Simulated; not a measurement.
# TiO2: further runs on the relaxed cell

This session takes TiO2 and sets out to compare with the cell as listed and fit an equation of state.

Program: an electronic-structure code. Level of theory: DFT r2SCAN, scalar-relativistic, plane waves, PAW. These are calculated values, not measurements.

### Step 1. The system as given

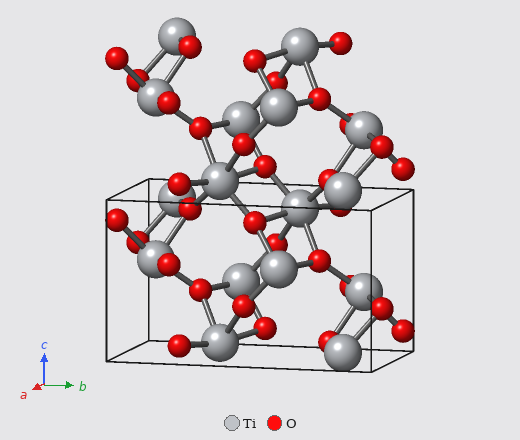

Start, viewed slightly off an axis; titanium light grey, oxygen red. 1×1×2 cells are drawn.

Coordinates:

```xyz
24
Lattice="5.1346 0.0000 0.0000 0.0000 9.1886 0.0000 0.0000 0.0000 5.4539" Properties=species:S:1:pos:R:3 pbc="T T T"
Ti    0.7094    1.1851    4.9394
Ti    3.2767    3.4092    0.5145
Ti    4.4252    5.7794    3.2415
Ti    1.8579    8.0034    2.2124
Ti    4.4252    8.0034    0.5145
Ti    1.8579    5.7794    4.9394
Ti    0.7094    3.4092    2.2124
Ti    3.2767    1.1851    3.2415
O     2.3854    2.1157    4.8536
O     4.9527    2.4785    0.6003
O     2.7493    6.7100    3.3273
O     0.1820    7.0728    2.1267
O     2.7493    7.0728    0.6003
O     0.1820    6.7100    4.8536
O     2.3854    2.4785    2.1267
O     4.9527    2.1157    3.3273
O     4.1952    0.0937    4.6413
O     1.6279    4.5006    0.8127
O     0.9394    4.6879    3.5397
O     3.5067    9.0949    1.9143
O     0.9394    9.0949    0.8127
O     3.5067    4.6879    4.6413
O     4.1952    4.5006    1.9143
O     1.6279    0.0937    3.5397
```

It is the result of an earlier relaxation at this level (volume 10.72 Å³/atom; gap on the mesh: 2.74 eV).

### Step 2. The cell as listed, for comparison

File input.yaml:

```yaml
crystal:
  lattice:
    - [5.145, 0.0, 0.0]
    - [0.0, 9.185, 0.0]
    - [0.0, 0.0, 5.447]
  atoms:
    - { symbol: Ti, position: [0.127, 0.127, 0.887] }
    - { symbol: Ti, position: [0.627, 0.373, 0.113] }
    - { symbol: Ti, position: [0.873, 0.627, 0.613] }
    - { symbol: Ti, position: [0.373, 0.873, 0.387] }
    - { symbol: Ti, position: [0.873, 0.873, 0.113] }
    - { symbol: Ti, position: [0.373, 0.627, 0.887] }
    - { symbol: Ti, position: [0.127, 0.373, 0.387] }
    - { symbol: Ti, position: [0.627, 0.127, 0.613] }
    - { symbol: O, position: [0.465, 0.23, 0.895] }
    - { symbol: O, position: [0.965, 0.27, 0.105] }
    - { symbol: O, position: [0.535, 0.73, 0.605] }
    - { symbol: O, position: [0.035, 0.77, 0.395] }
    - { symbol: O, position: [0.535, 0.77, 0.105] }
    - { symbol: O, position: [0.035, 0.73, 0.895] }
    - { symbol: O, position: [0.465, 0.27, 0.395] }
    - { symbol: O, position: [0.965, 0.23, 0.605] }
    - { symbol: O, position: [0.82, 0.01, 0.845] }
    - { symbol: O, position: [0.32, 0.49, 0.155] }
    - { symbol: O, position: [0.18, 0.51, 0.655] }
    - { symbol: O, position: [0.68, 0.99, 0.345] }
    - { symbol: O, position: [0.18, 0.99, 0.155] }
    - { symbol: O, position: [0.68, 0.51, 0.845] }
    - { symbol: O, position: [0.82, 0.49, 0.345] }
    - { symbol: O, position: [0.32, 0.01, 0.655] }
basis:
  ecutwfc: 500
kpoints:
  mp_grid: { grid: [6, 4, 4] }
hamiltonian:
  xc: r2scan
scf:
  occupations: { method: gaussian, width: 0.02 }
output:
  forces: true
  stress: true
  eigenvalues: true
  populations: true
```

The run is started by

```bash
$ dft run input.yaml --threads 4 --pin off --max-ram 10240MiB --backend cpu --events-out ev --progress --plain --runs-dir out
```

Standard output (excerpt; [...] marks lines left out):

```text
Warning: RAYON_NUM_THREADS=4 ignored (pool sized by the plan → 4); use --threads N
[...]
Pseudopotentials: kind: paw
Pseudopotential: Ti, paw, valence charge 12, recommended cutoff 500 eV (meta_gga), Ti.paw
Pseudopotential: O, paw, valence charge 6, recommended cutoff 500 eV (meta_gga), O.paw
Functional definition: r2SCAN
[...]
Crystal: 24 atoms, lattice volume = 257.408 Å³
Basis set: ecut = 500 eV, 6533 PW (Γ), exchange–correlation on 160×288×160 points (64 copies of the dense FFT grid, shifted against one another)
Bands: 120, of which v1, the nominal top of the filled ones, is band 96 counted from 1 (95 counted from 0)
Symmetry: 8 space group operations
Space group: Pbca (ITA 61), of the structure as read, at distance tolerance 6.4e-5 Å
k-points: 36 of 96
[...]
SCF iter   1: F=—  HF=-29170.149029 eV  |F-HF|=—  |Δ(HF+E_count)|=         —  Δρ=2.76e-2  dr2=2.31e0  dr2_τ=1.56e0  ethr=1.77e-3  ⟨swp⟩=5.0  Hψ=16025  notcnv=0  defer=108
[...]
SCF iter   9: F=-29170.212235 eV  HF=-29170.212235 eV  |F-HF|=5.02e-10  |Δ(HF+E_count)|=   2.14e-8  Δρ=1.37e-6  dr2=6.03e-9  dr2_τ=3.89e-10  ethr=5.21e-11  ⟨swp⟩=10.0  Hψ=18430  notcnv=0
[...]
SCF converged after 9 iterations
Free energy (F): -29170.212235 eV
[...]
E sigma→0 (E₀):  -29170.212235 eV
Fermi energy:    9.149525 eV
[...]
--- Forces (eV/Å), atoms counted from 1 ---
  atom   1  Ti     0.33361284     0.68276394     0.30124876
  atom   2  Ti     0.33361284    -0.68276394    -0.30124876
  atom   3  Ti    -0.33361284     0.68276394    -0.30124876
  atom   4  Ti    -0.33361284    -0.68276394     0.30124876
  atom   5  Ti    -0.33361284    -0.68276394    -0.30124876
  atom   6  Ti    -0.33361284     0.68276394     0.30124876
  atom   7  Ti     0.33361284    -0.68276394     0.30124876
  atom   8  Ti     0.33361284     0.68276394    -0.30124876
[...]
--- Stress (GPa, compression-positive) ---
        2.394404       0.000000       0.000000
        0.000000      -0.382783      -0.000000
        0.000000      -0.000000      -0.811789
  P = ⅓ Tr σ = 0.3999 GPa (3.999 kbar)
--- Band table (eV; the first three rows and the last of 36) ---
[...]
--- Löwdin populations: 24 sites ---
  site symbol       q [e]
     0     Ti     10.5565
     1     Ti     10.5565
     2     Ti     10.5565
     3     Ti     10.5565
     4     Ti     10.5565
     5     Ti     10.5565
     6     Ti     10.5565
     7     Ti     10.5565
     8      O      6.7093
     9      O      6.7093
    10      O      6.7093
    11      O      6.7093
    12      O      6.7093
    13      O      6.7093
    14      O      6.7093
    15      O      6.7093
    16      O      6.6518
    17      O      6.6518
    18      O      6.6518
    19      O      6.6518
    20      O      6.6518
    21      O      6.6518
    22      O      6.6518
    23      O      6.6518
  spilling = 0.003432 (of n_electrons = 192.000000)
```

Wall time 95 s (4 threads of Intel Xeon at 2.50GHz (Skylake/Cascade Lake), shared host); peak memory 2.2 GiB.

Per atom:

| atom | Löwdin electrons |
| --- | --- |
| Ti1 | 10.56 |
| Ti2 | 10.56 |
| Ti3 | 10.56 |
| Ti4 | 10.56 |
| Ti5 | 10.56 |
| Ti6 | 10.56 |
| Ti7 | 10.56 |
| Ti8 | 10.56 |
| O9 | 6.71 |
| O10 | 6.71 |
| O11 | 6.71 |
| O12 | 6.71 |
| O13 | 6.71 |
| O14 | 6.71 |
| O15 | 6.71 |
| O16 | 6.71 |
| O17 | 6.65 |
| O18 | 6.65 |
| O19 | 6.65 |
| O20 | 6.65 |
| O21 | 6.65 |
| O22 | 6.65 |
| O23 | 6.65 |
| O24 | 6.65 |

The Löwdin counts miss 0.66 of the 192 electrons, which the atomic orbitals do not span, so they are no charges.

### Step 3. The listed cell with its atoms relaxed

Changes to input.yaml since step 2:

```diff
@@ -42,2 +42,5 @@
   eigenvalues: true
-  populations: true
+relax:
+  adjacent_minimum: "off"
+  f_tol: 0.01
+  max_steps: 40
```

The run is started by

```bash
$ dft run input.yaml --threads 4 --pin off --max-ram 10240MiB --backend cpu --events-out ev --progress --plain --runs-dir out
```

Standard output (excerpt; [...] marks lines left out):

```text
[...]
SCF converged after 2 iterations
Free energy (F): -29170.538945 eV
[...]
E sigma→0 (E₀):  -29170.538945 eV
Fermi energy:    9.288221 eV
[...]
--- Forces (eV/Å), atoms counted from 1 ---
  atom   1  Ti    -0.00255936     0.00784798    -0.00340112
  atom   2  Ti    -0.00255936    -0.00784798     0.00340112
  atom   3  Ti     0.00255936     0.00784798     0.00340112
  atom   4  Ti     0.00255936    -0.00784798    -0.00340112
  atom   5  Ti     0.00255936    -0.00784798     0.00340112
  atom   6  Ti     0.00255936     0.00784798    -0.00340112
  atom   7  Ti    -0.00255936    -0.00784798    -0.00340112
  atom   8  Ti    -0.00255936     0.00784798     0.00340112
[...]
--- Stress (GPa, compression-positive) ---
       -0.378135      -0.000000       0.000000
       -0.000000       0.017417      -0.000000
        0.000000      -0.000000       0.153846
[...]
    - { symbol: O, position: [0.03526645418123822, 0.730121528748317, 0.8901332471189581] }
    - { symbol: O, position: [0.46473354581876186, 0.269878471251683, 0.3901332471189581] }
    - { symbol: O, position: [0.9647335458187617, 0.23012152874831704, 0.609866752881042] }
    - { symbol: O, position: [0.817978789109696, 0.010042576940023055, 0.8503265648559735] }
    - { symbol: O, position: [0.317978789109696, 0.489957423059977, 0.14967343514402678] }
    - { symbol: O, position: [0.1820212108903041, 0.5100425769400231, 0.6496734351440269] }
    - { symbol: O, position: [0.6820212108903042, 0.9899574230599769, 0.35032656485597324] }
    - { symbol: O, position: [0.1820212108903041, 0.9899574230599769, 0.14967343514402678] }
    - { symbol: O, position: [0.6820212108903042, 0.5100425769400231, 0.8503265648559735] }
    - { symbol: O, position: [0.817978789109696, 0.489957423059977, 0.35032656485597324] }
    - { symbol: O, position: [0.317978789109696, 0.010042576940023055, 0.6496734351440269] }
```

Wall time 7.7 min (4 threads of Intel Xeon at 2.50GHz (Skylake/Cascade Lake), shared host); peak memory 2.2 GiB.

### Step 4. Point at V/V0 = 0.97

File input.yaml:

```yaml
crystal:
  lattice:
    - [5.0827593673, 0.0, 0.0]
    - [0.0, 9.0957540728, 0.0]
    - [0.0, 0.0, 5.3988459362]
  atoms:
    - { symbol: Ti, position: [0.1381615992, 0.1289790926, 0.9056598725] }
    - { symbol: Ti, position: [0.6381615992, 0.3710209074, 0.0943401275] }
    - { symbol: Ti, position: [0.8618384008, 0.6289790926, 0.5943401275] }
    - { symbol: Ti, position: [0.3618384008, 0.8710209074, 0.4056598725] }
    - { symbol: Ti, position: [0.8618384008, 0.8710209074, 0.0943401275] }
    - { symbol: Ti, position: [0.3618384008, 0.6289790926, 0.9056598725] }
    - { symbol: Ti, position: [0.1381615992, 0.3710209074, 0.4056598725] }
    - { symbol: Ti, position: [0.6381615992, 0.1289790926, 0.5943401275] }
    - { symbol: O, position: [0.4645621563, 0.2302579476, 0.8899321572] }
    - { symbol: O, position: [0.9645621563, 0.2697420524, 0.1100678428] }
    - { symbol: O, position: [0.5354378437, 0.7302579476, 0.6100678428] }
    - { symbol: O, position: [0.0354378437, 0.7697420524, 0.3899321572] }
    - { symbol: O, position: [0.5354378437, 0.7697420524, 0.1100678428] }
    - { symbol: O, position: [0.0354378437, 0.7302579476, 0.8899321572] }
    - { symbol: O, position: [0.4645621563, 0.2697420524, 0.3899321572] }
    - { symbol: O, position: [0.9645621563, 0.2302579476, 0.6100678428] }
    - { symbol: O, position: [0.8170444671, 0.0101924072, 0.8509911252] }
    - { symbol: O, position: [0.3170444671, 0.4898075928, 0.1490088748] }
    - { symbol: O, position: [0.1829555329, 0.5101924072, 0.6490088748] }
    - { symbol: O, position: [0.6829555329, 0.9898075928, 0.3509911252] }
    - { symbol: O, position: [0.1829555329, 0.9898075928, 0.1490088748] }
    - { symbol: O, position: [0.6829555329, 0.5101924072, 0.8509911252] }
    - { symbol: O, position: [0.8170444671, 0.4898075928, 0.3509911252] }
    - { symbol: O, position: [0.3170444671, 0.0101924072, 0.6490088748] }
basis:
  ecutwfc: 500
kpoints:
  mp_grid: { grid: [6, 4, 4] }
hamiltonian:
  xc: r2scan
scf:
  occupations: { method: gaussian, width: 0.02 }
output:
  forces: true
  stress: true
  eigenvalues: true
  write_density: true
  write_potential: true
  elf: true
  volumetric_format: npy
relax:
  adjacent_minimum: "off"
  f_tol: 0.01
  max_steps: 30
  cell: { stress_tol: 0.1, fix: [volume] }
```

The run is started by

```bash
$ dft run input.yaml --threads 4 --pin off --max-ram 10240MiB --backend cpu --events-out ev --progress --plain --runs-dir out
```

Standard output:

```text
Warning: RAYON_NUM_THREADS=4 ignored (pool sized by the plan → 4); use --threads N
Engine: dft, x86_64-unknown-linux-gnu
[... 4 set-up lines as earlier in the session ...]
  parameter k0 = 0.174
  parameter k1 = 0.065
  parameter a1 = 4.9479
  exchange = r2scan_x(k0 = k0, k1 = k1, a1 = a1)
  correlation = r2scan_c
Crystal: 24 atoms, lattice volume = 249.597 Å³
Basis set: ecut = 500 eV, 6357 PW (Γ), exchange–correlation on 160×288×160 points (64 copies of the dense FFT grid, shifted against one another)
Bands: 120, of which v1, the nominal top of the filled ones, is band 96 counted from 1 (95 counted from 0)
[... 1 set-up line as earlier in the session ...]
Space group: Pbca (ITA 61), of the structure as read, at distance tolerance 6.3e-5 Å
k-points: 36 of 96
Non-local potential: Ti, projectors of the file, l = 0: 3, l = 1: 2, l = 2: 3, l = 3: 1
Non-local potential: O, projectors of the file, l = 0: 2, l = 1: 2, l = 2: 1
PAW form: soft (Blöchl's): semilocal exchange-correlation on the pseudo side does not see the compensation charge
PAW frozen core: Ti, regenerated for the run's functional (the file was generated under x = pbe(κ = 0.804, μ = 0.2195149727645171), c = pbe(β = 0.06672455060314922))
PAW frozen core: O, regenerated for the run's functional (the file was generated under x = pbe(κ = 0.804, μ = 0.2195149727645171), c = pbe(β = 0.06672455060314922))
PAW one-centre angular grid: Ti, 590 points (default); XC on 160 Gauss nodes
PAW one-centre angular grid: O, 302 points (default); XC on 160 Gauss nodes
Initial density: superposition of atomic densities (neutral atoms: chi_scale 0, normalization atom), corrected by the library's trained network
Initial wavefunctions: pseudopotential atomic-orbital guess
Functional: x = r2scan, c = r2scan; τ floored in thin density (d = 2e-4 eV/Å³)
SCF iter   1: F=—  HF=-29170.216783 eV  |F-HF|=—  |Δ(HF+E_count)|=         —  Δρ=2.68e-2  dr2=2.06e0  dr2_τ=1.65e0  ethr=1.77e-3  ⟨swp⟩=5.0  Hψ=15997  notcnv=0  defer=89
preconditioner: auto → Resta (q_TF=auto, 2.612 Å⁻¹)  ε∞=6.9  [insulator: Δε(μ)=3.299 eV  Ē_g=10.950 eV  σ=0.020 eV  W_gap=1.00  n_scr=66 (ndim 8)  ℏωp=26.6 eV  f_vac=0.037  D(μ)=0.00/eV (n_scr^D=0)  ε∞_Penn≈6.9]
SCF iter   2: F=—  HF=-29170.369368 eV  |F-HF|=—  |Δ(HF+E_count)|=   1.53e-1  Δρ=1.15e-2  dr2=1.48e-1  dr2_τ=1.01e-1  ethr=1.07e-3  ⟨swp⟩=3.0  Hψ=8709  notcnv=0  defer=579
SCF iter   3: F=—  HF=-29170.354006 eV  |F-HF|=—  |Δ(HF+E_count)|=   1.54e-2  Δρ=4.14e-3  dr2=2.41e-2  dr2_τ=2.20e-3  ethr=7.69e-5  ⟨swp⟩=2.2  Hψ=6343  notcnv=0  defer=579
SCF iter   4: F=—  HF=-29170.354134 eV  |F-HF|=—  |Δ(HF+E_count)|=   1.28e-4  Δρ=1.16e-3  dr2=1.76e-3  dr2_τ=3.97e-4  ethr=1.25e-5  ⟨swp⟩=2.0  Hψ=5755  notcnv=0  defer=579
SCF iter   5: F=—  HF=-29170.354362 eV  |F-HF|=—  |Δ(HF+E_count)|=   2.27e-4  Δρ=2.68e-4  dr2=1.84e-4  dr2_τ=2.22e-5  ethr=9.17e-7  ⟨swp⟩=2.0  Hψ=5973  notcnv=0  defer=579
SCF iter   6: F=—  HF=-29170.354352 eV  |F-HF|=—  |Δ(HF+E_count)|=   1.02e-5  Δρ=1.21e-4  dr2=4.44e-5  dr2_τ=3.98e-6  ethr=9.58e-8  ⟨swp⟩=2.0  Hψ=5851  notcnv=0  defer=579
SCF iter   7: F=—  HF=-29170.354289 eV  |F-HF|=—  |Δ(HF+E_count)|=   6.27e-5  Δρ=2.87e-5  dr2=2.35e-6  dr2_τ=1.16e-7  ethr=2.31e-8  ⟨swp⟩=2.0  Hψ=6119  notcnv=0  defer=579
SCF iter   8: F=—  HF=-29170.354290 eV  |F-HF|=—  |Δ(HF+E_count)|=   6.03e-7  Δρ=7.77e-6  dr2=1.46e-7  dr2_τ=1.34e-8  ethr=1.22e-9  ⟨swp⟩=2.0  Hψ=5844  notcnv=0  defer=579
SCF iter   9: F=-29170.354290 eV  HF=-29170.354290 eV  |F-HF|=6.26e-10  |Δ(HF+E_count)|=   2.64e-8  Δρ=1.31e-6  dr2=4.59e-9  dr2_τ=3.27e-10  ethr=5.21e-11  ⟨swp⟩=14.0  Hψ=28879  notcnv=0
SCF 1 converged in 9 iterations: F = -29170.354290 eV  dr2 = 4.59e-9
relax step   1: F+E_penalty+E_count = -29170.35428955 eV  Δ(F+E_penalty+E_count) = +0.000e0 eV  max|allowed force component| = 1.773e-1 eV/Å  Δτ_max = 0.0000 Å  P = +7.898 GPa  Ω = 249.597 Å³  fix = [volume]  reactions: volume +7.898 GPa  (9 SCF iters, dr2 threshold 1.00e-7 eV, accepted)
Basis set: ecut = 500 eV, 6349 PW (Γ), exchange–correlation on 160×288×160 points (64 copies of the dense FFT grid, shifted against one another)
Initial density: handed on by an earlier stage of this run
Initial wavefunctions: those handed on with the density
iter 1 solved again at ethr=6.22e-7 eV; its pass at ethr=3.10e-3 eV (dr2=1.19e-3 eV) is discarded
SCF iter   1: F=—  HF=-29170.363339 eV  |F-HF|=—  |Δ(HF+E_count)|=         —  Δρ=1.02e-3  dr2=1.28e-3  dr2_τ=5.96e-2  ethr=6.22e-7  ⟨swp⟩=3.2  Hψ=17303  notcnv=0
preconditioner: auto → Resta (q_TF=auto, 2.612 Å⁻¹)  ε∞=7.4  [insulator: Δε(μ)=2.806 eV  Ē_g=10.488 eV  σ=0.020 eV  W_gap=1.00  n_scr=66 (ndim 8)  ℏωp=26.6 eV  f_vac=0.039  D(μ)=0.00/eV (n_scr^D=0)  ε∞_Penn≈7.4]
SCF iter   2: F=—  HF=-29170.366944 eV  |F-HF|=—  |Δ(HF+E_count)|=   3.60e-3  Δρ=5.93e-4  dr2=5.93e-4  dr2_τ=4.72e-5  ethr=6.22e-7  ⟨swp⟩=2.0  Hψ=8314  notcnv=0
SCF iter   3: F=—  HF=-29170.366892 eV  |F-HF|=—  |Δ(HF+E_count)|=   5.18e-5  Δρ=1.95e-4  dr2=5.57e-5  dr2_τ=1.79e-5  ethr=3.09e-7  ⟨swp⟩=2.0  Hψ=6388  notcnv=0
SCF iter   4: F=—  HF=-29170.366924 eV  |F-HF|=—  |Δ(HF+E_count)|=   3.27e-5  Δρ=9.80e-5  dr2=1.17e-5  dr2_τ=2.13e-6  ethr=2.90e-8  ⟨swp⟩=2.0  Hψ=6593  notcnv=0
SCF iter   5: F=—  HF=-29170.366931 eV  |F-HF|=—  |Δ(HF+E_count)|=   6.35e-6  Δρ=4.89e-5  dr2=3.19e-6  dr2_τ=4.33e-7  ethr=6.09e-9  ⟨swp⟩=2.0  Hψ=6267  notcnv=0
SCF iter   6: F=-29170.366933 eV  HF=-29170.366933 eV  |F-HF|=8.18e-7  |Δ(HF+E_count)|=   2.61e-6  Δρ=2.24e-5  dr2=1.07e-6  dr2_τ=1.39e-7  ethr=1.02e-9  ⟨swp⟩=13.2  Hψ=33026  notcnv=0
SCF 2 converged in 6 iterations: F = -29170.366933 eV  dr2 = 1.07e-6
relax step   2: F+E_penalty+E_count = -29170.36693260 eV  Δ(F+E_penalty+E_count) = -1.264e-2 eV  max|allowed force component| = 7.671e-2 eV/Å  Δτ_max = 0.0099 Å  P = +7.510 GPa  Ω = 249.597 Å³  fix = [volume]  reactions: volume +7.510 GPa  (6 SCF iters, dr2 threshold 1.96e-6 eV, accepted)
iter 1 solved again at ethr=8.62e-7 eV; its pass at ethr=3.10e-3 eV (dr2=1.66e-3 eV) is discarded
SCF iter   1: F=—  HF=-29170.369232 eV  |F-HF|=—  |Δ(HF+E_count)|=         —  Δρ=9.78e-4  dr2=1.71e-3  dr2_τ=4.45e-2  ethr=8.62e-7  ⟨swp⟩=3.9  Hψ=15608  notcnv=0
preconditioner: auto → Resta (q_TF=auto, 2.612 Å⁻¹)  ε∞=7.4  [insulator: Δε(μ)=2.776 eV  Ē_g=10.476 eV  σ=0.020 eV  W_gap=1.00  n_scr=66 (ndim 8)  ℏωp=26.6 eV  f_vac=0.039  D(μ)=0.00/eV (n_scr^D=0)  ε∞_Penn≈7.4]
SCF iter   2: F=—  HF=-29170.371913 eV  |F-HF|=—  |Δ(HF+E_count)|=   2.68e-3  Δρ=5.50e-4  dr2=6.42e-4  dr2_τ=3.99e-5  ethr=8.62e-7  ⟨swp⟩=2.0  Hψ=7527  notcnv=0
SCF iter   3: F=—  HF=-29170.371822 eV  |F-HF|=—  |Δ(HF+E_count)|=   9.10e-5  Δρ=3.32e-4  dr2=2.27e-4  dr2_τ=3.77e-5  ethr=3.34e-7  ⟨swp⟩=2.0  Hψ=6620  notcnv=0
SCF iter   4: F=—  HF=-29170.371735 eV  |F-HF|=—  |Δ(HF+E_count)|=   8.72e-5  Δρ=1.07e-4  dr2=1.62e-5  dr2_τ=3.43e-6  ethr=1.18e-7  ⟨swp⟩=2.0  Hψ=6424  notcnv=0
SCF iter   5: F=—  HF=-29170.371743 eV  |F-HF|=—  |Δ(HF+E_count)|=   8.27e-6  Δρ=5.64e-5  dr2=3.89e-6  dr2_τ=3.99e-7  ethr=8.45e-9  ⟨swp⟩=2.0  Hψ=6039  notcnv=0
SCF iter   6: F=—  HF=-29170.371746 eV  |F-HF|=—  |Δ(HF+E_count)|=   3.58e-6  Δρ=2.81e-5  dr2=1.56e-6  dr2_τ=2.30e-7  ethr=2.03e-9  ⟨swp⟩=2.0  Hψ=6624  notcnv=0
SCF iter   7: F=-29170.371746 eV  HF=-29170.371746 eV  |F-HF|=1.55e-8  |Δ(HF+E_count)|=   2.38e-7  Δρ=6.82e-6  dr2=5.44e-8  dr2_τ=4.93e-9  ethr=1.92e-10  ⟨swp⟩=11.2  Hψ=32216  notcnv=0
SCF 3 converged in 7 iterations: F = -29170.371746 eV  dr2 = 5.44e-8
relax step   3: F+E_penalty+E_count = -29170.37174628 eV  Δ(F+E_penalty+E_count) = -4.814e-3 eV  max|allowed force component| = 3.834e-2 eV/Å  Δτ_max = 0.0093 Å  P = +7.160 GPa  Ω = 249.597 Å³  fix = [volume]  reactions: volume +7.160 GPa  (7 SCF iters, dr2 threshold 3.68e-7 eV, accepted)
[... 9 lines left out ...]
relax step   4: F+E_penalty+E_count = -29170.37263669 eV  Δ(F+E_penalty+E_count) = -8.904e-4 eV  max|allowed force component| = 3.302e-2 eV/Å  Δτ_max = 0.0038 Å  P = +7.090 GPa  Ω = 249.597 Å³  energy of the carried Pulay correction = +1.207e-16 eV  fix = [volume]  reactions: volume +7.090 GPa  (6 SCF iters, dr2 threshold 9.19e-8 eV, accepted)
[... 10 lines left out ...]
relax step   5: F+E_penalty+E_count = -29170.37372930 eV  Δ(F+E_penalty+E_count) = -1.093e-3 eV  max|allowed force component| = 1.567e-2 eV/Å  Δτ_max = 0.0081 Å  P = +7.083 GPa  Ω = 249.597 Å³  energy of the carried Pulay correction = +1.497e-14 eV  fix = [volume]  reactions: volume +7.083 GPa  (7 SCF iters, dr2 threshold 6.81e-8 eV, accepted)
iter 1 solved again at ethr=9.13e-8 eV; its pass at ethr=3.10e-3 eV (dr2=1.75e-4 eV) is discarded
SCF iter   1: F=—  HF=-29170.372387 eV  |F-HF|=—  |Δ(HF+E_count)|=         —  Δρ=4.33e-4  dr2=1.71e-4  dr2_τ=6.88e-3  ethr=9.13e-8  ⟨swp⟩=4.0  Hψ=16602  notcnv=0
preconditioner: auto → Resta (q_TF=auto, 2.612 Å⁻¹)  ε∞=7.5  [insulator: Δε(μ)=2.739 eV  Ē_g=10.466 eV  σ=0.020 eV  W_gap=1.00  n_scr=66 (ndim 8)  ℏωp=26.6 eV  f_vac=0.039  D(μ)=0.00/eV (n_scr^D=0)  ε∞_Penn≈7.5]
SCF iter   2: F=—  HF=-29170.373901 eV  |F-HF|=—  |Δ(HF+E_count)|=   1.51e-3  Δρ=2.33e-4  dr2=5.48e-5  dr2_τ=7.21e-6  ethr=8.88e-8  ⟨swp⟩=2.0  Hψ=7776  notcnv=0
SCF iter   3: F=—  HF=-29170.373881 eV  |F-HF|=—  |Δ(HF+E_count)|=   2.00e-5  Δρ=7.50e-5  dr2=1.02e-5  dr2_τ=1.84e-6  ethr=2.86e-8  ⟨swp⟩=2.0  Hψ=6281  notcnv=0
SCF iter   4: F=—  HF=-29170.373820 eV  |F-HF|=—  |Δ(HF+E_count)|=   6.08e-5  Δρ=3.04e-5  dr2=1.65e-6  dr2_τ=2.72e-7  ethr=5.31e-9  ⟨swp⟩=2.0  Hψ=6515  notcnv=0
SCF iter   5: F=—  HF=-29170.373820 eV  |F-HF|=—  |Δ(HF+E_count)|=   3.55e-7  Δρ=1.34e-5  dr2=2.59e-7  dr2_τ=2.91e-8  ethr=8.58e-10  ⟨swp⟩=2.0  Hψ=5649  notcnv=0
SCF iter   6: F=—  HF=-29170.373820 eV  |F-HF|=—  |Δ(HF+E_count)|=   1.73e-7  Δρ=4.80e-6  dr2=4.55e-8  dr2_τ=6.88e-9  ethr=1.35e-10  ⟨swp⟩=2.0  Hψ=6624  notcnv=0
SCF iter   7: F=-29170.373820 eV  HF=-29170.373820 eV  |F-HF|=9.60e-10  |Δ(HF+E_count)|=   5.01e-9  Δρ=1.55e-6  dr2=5.39e-9  dr2_τ=5.87e-10  ethr=7.99e-12  ⟨swp⟩=12.3  Hψ=27563  notcnv=0
SCF 6 converged in 7 iterations: F = -29170.373820 eV  dr2 = 5.39e-9
relax step   6: F+E_penalty+E_count = -29170.37382039 eV  Δ(F+E_penalty+E_count) = -9.109e-5 eV  max|allowed force component| = 1.036e-2 eV/Å  Δτ_max = 0.0029 Å  P = +7.074 GPa  Ω = 249.597 Å³  energy of the carried Pulay correction = +1.509e-15 eV  fix = [volume]  reactions: volume +7.074 GPa  (7 SCF iters, dr2 threshold 1.53e-8 eV, accepted)
```

It took 7.5 min on 4 threads of Intel Xeon at 2.50GHz (Skylake/Cascade Lake), shared host.

It was stopped at the time limit.

(Part 1 of 2 ends here.)
